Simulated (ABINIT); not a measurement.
System: KTaO₃, space group Pm-3m (No. 221).

Structure:
```xyz
5
Lattice="3.9883 0.0000 0.0000 0.0000 3.9883 0.0000 0.0000 0.0000 3.9883" Properties=species:S:1:pos:R:3 pbc="T T T"
Ta    0.0000    0.0000    0.0000
K     1.9942    1.9942    1.9942
O     0.0000    0.0000    1.9942
O     0.0000    1.9942    0.0000
O     1.9942    0.0000    0.0000
```

How it was computed, with ABINIT 10.8.3: plane-wave DFT, no spin polarisation; energies at scaled volumes of the given cell, shape and fractions fixed, counted from the fit's minimum, third-order Birch-Murnaghan fit. Level: PBEsol.

k mesh 7×7×7; occupations Fermi–Dirac; smearing width 0.05 eV; potentials JTH PAW PBE v2.0; wave cutoff 625.9 eV; program settings ecut fine grid 1224.51 eV.

Predict the energy and pressure against volume. The volume takes the values 11.93, 12.18, 12.43, 12.69, 12.94, 13.20, 13.45 Å³/atom.

A third-order Birch–Murnaghan fit gives V0 = 12.70 Å³/atom, B0 = 202 GPa and B′ = 4.5. The energy is 33.25 meV/atom at volume 11.93 Å³/atom and 25.23 meV/atom at 13.45 Å³/atom; the lowest computed point is at volume 12.69 Å³/atom (0.01 meV/atom), in a single well. The pressure falls from 14.33 GPa at volume 11.93 Å³/atom to −10.46 GPa at 13.45 Å³/atom, and changes sign near 12.68 Å³/atom.

| volume (Å³/atom) | energy (meV/atom) | pressure (GPa) |
| --- | --- | --- |
| 11.93 | 33.25 | 14.33 |
| 12.18 | 14.40 | 8.97 |
| 12.43 | 3.62 | 4.18 |
| 12.69 | 0.01 | −0.10 |
| 12.94 | 2.83 | −3.95 |
| 13.20 | 11.45 | −7.40 |
| 13.45 | 25.23 | −10.46 |

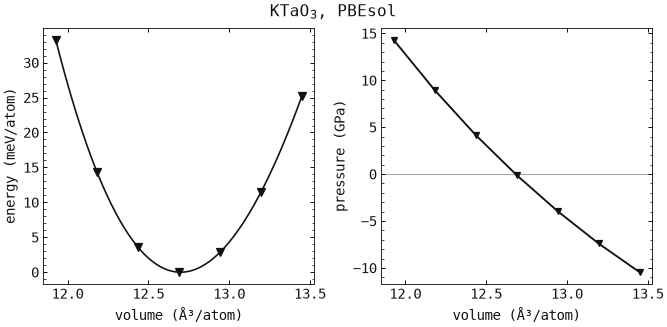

Limits of the calculation: pressures at fixed basis lie under the slope of the energies.

Run time: a run of the PBEsol equation of state behind this (5 atoms in its input) took 8.1 min (wall time) on one thread of Intel Xeon Platinum 8488C (Sapphire Rapids). The command was `abinit run.abi > log 2>&1`. The host was shared, so the time is rough.
